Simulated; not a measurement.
# La₃In in the zone of its parent lattice

La₃In, cubic, space group Pm3̄m (No. 221), a = 5.110 Å. The primitive cell is four times as large as that of a simpler lattice with one atom a cell, if the elements that take turns on its sites are counted as one. The map shows how much of each wave vector k of the small cell the states hold. For this picture levels are drawn 160 meV wide (full width at half height); bright means much weight. Taken from an LDA+U calculation by the program (a plane-wave cutoff of 420 eV and 8 × 8 × 8 k-points). Zero is the Fermi level. Labels are those of the small cell's zone, taken as ideal.

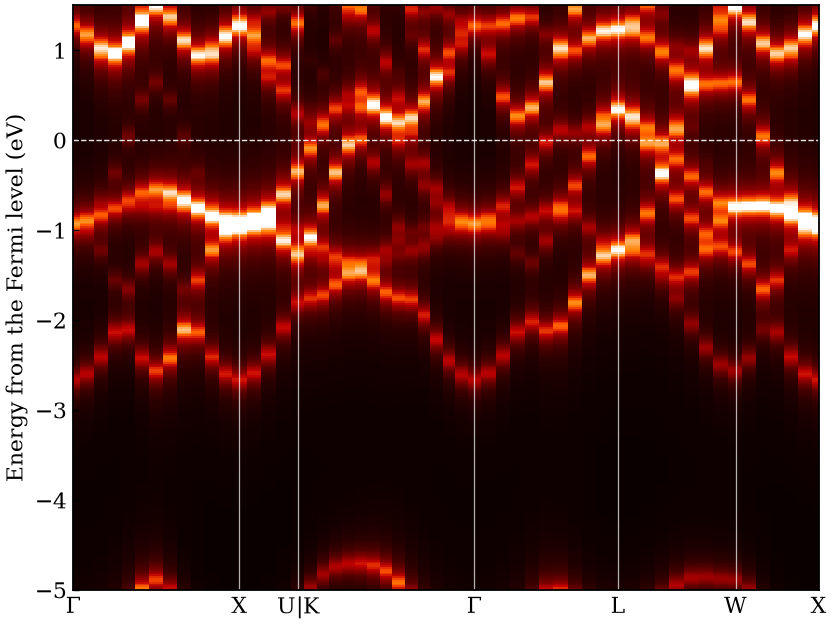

Levels that hold at least 0.8 of a state, those at one energy counted together, carry 13 % of the filled weight down to −5.0 eV, fragments under one half 66 %. So most of the filled weight in this range is shared among several levels. Deeper bands aren't counted, and may be mixed less or more.

**Why are some of the bands faint?** The true cell is four times as large, so four wave vectors of the small cell fold onto one, and the order mixes their states. A state's shares over them add up to one. A state that is faint here has its weight at the others.

Spin–orbit coupling is left out; with In it would split and shift some states.

The run (SCF, states at listed k-points, bands and DOS, LDA+U, La3In, 4 atoms, k-mesh 8×8×8, cutoff 420 eV, dense mesh 10×10×10) took 5.5 s on 4 threads of AMD EPYC 9R45 (Zen 5), shared host.
